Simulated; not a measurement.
# Which axis? Three views of CaClF

CaClF, tetragonal, space group P4/nmm (No. 129); a = 3.781 Å and c = 6.636 Å. Cell and atoms were relaxed with LDA.

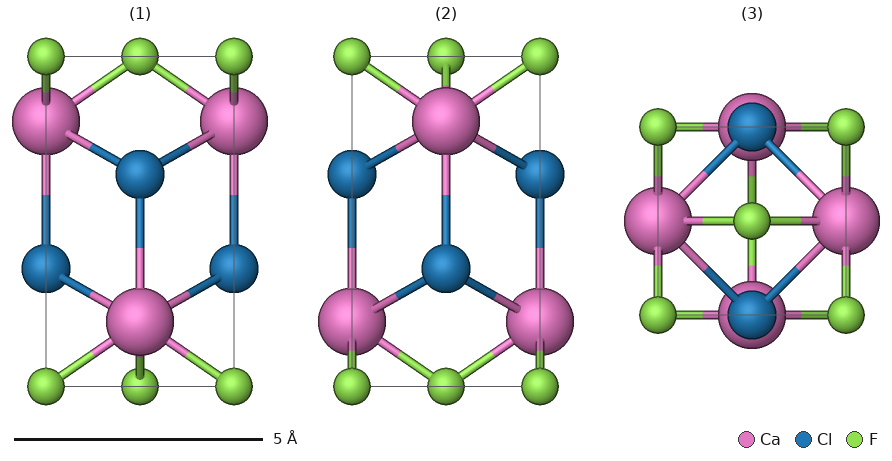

**Which panel looks down c?** Panel (3). Down c the outline of a tetragonal cell is a square, 3.78 Å on a side. The other two show rectangles of 3.78 by 6.64 Å.

Atoms that lie behind one another merge in such a view: the 18 balls drawn show at 12 places down a, 12 places down b and 9 places down c.

Whether CaClF takes this structure at room conditions isn't tested here.

Cost of the run (cell relaxation, LDA, CaClF, 6 atoms, k-mesh 7×7×4, cutoff 420 eV): 11 s of wall time on 1 thread of AMD EPYC 9R45 (Zen 5), shared host.
